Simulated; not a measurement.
# How the valence spectrum of PbBi₂Te₂S₂ changes with photon energy

PbBi₂Te₂S₂ in the trigonal space group R3̄m, with a = 4.270 Å and c = 40.413 Å. Calculated with the PBEsol functional (a plane-wave cutoff of 420 eV and 8 × 8 × 8 k-points); the density of states was taken on 12 × 12 × 12 k-points. Each shell's density of states is weighted with its atomic cross section and its angular factor (linearly polarised light, analyser at 0°) and broadened (Gaussian of 0.6 eV, Lorentzian of 0.1 eV growing by 0.03 eV per eV of depth).

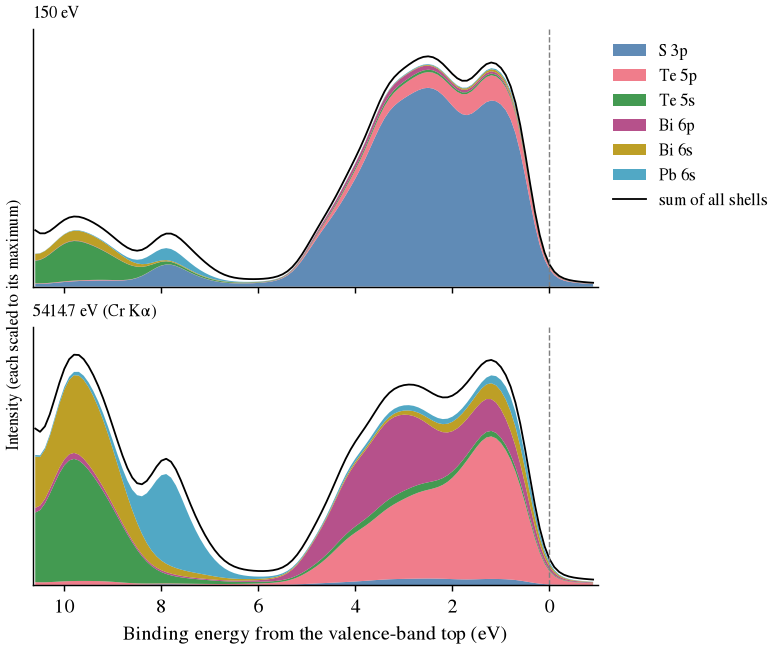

At 150 eV the plotted intensity is mainly S 3p (72 %). At 5414.7 eV the plotted intensity is a mix of Te 5p (29 %), Bi 6p (17 %) and Te 5s (17 %). The share of Te 5p grows the most on going to the higher photon energy. Between 150 and 5414.7 eV the cross section per electron falls by a factor of 20000 for S 3p and of 340 for Te 5p. Other strong lines lie outside the plot: Te 5s at 11.3 eV (with 5414.7 eV photons), S 3s at 12.1 eV (with 150 eV photons), Pb 5d at 16.6 eV and Bi 5d at 22.9 eV. Measured levels of such inner shells lie deeper. Spin–orbit coupling, left out here, splits the Pb 5d and Bi 5d lines.

Measured spectra hold satellites and a background too, and their peaks are shifted by self-energy effects. Spin–orbit coupling is left out. It splits the 6p states of Bi and Pb by over 1 eV, so the real states there look different.

Cost of the run (SCF, fields at the nuclei and DOS, PBEsol, Bi2Te2PbS2, 7 atoms, k-mesh 8×8×8, cutoff 420 eV, dense mesh 12×12×12): 32 s of wall time on 4 threads of AMD EPYC 7B13 (Zen 3), shared host.
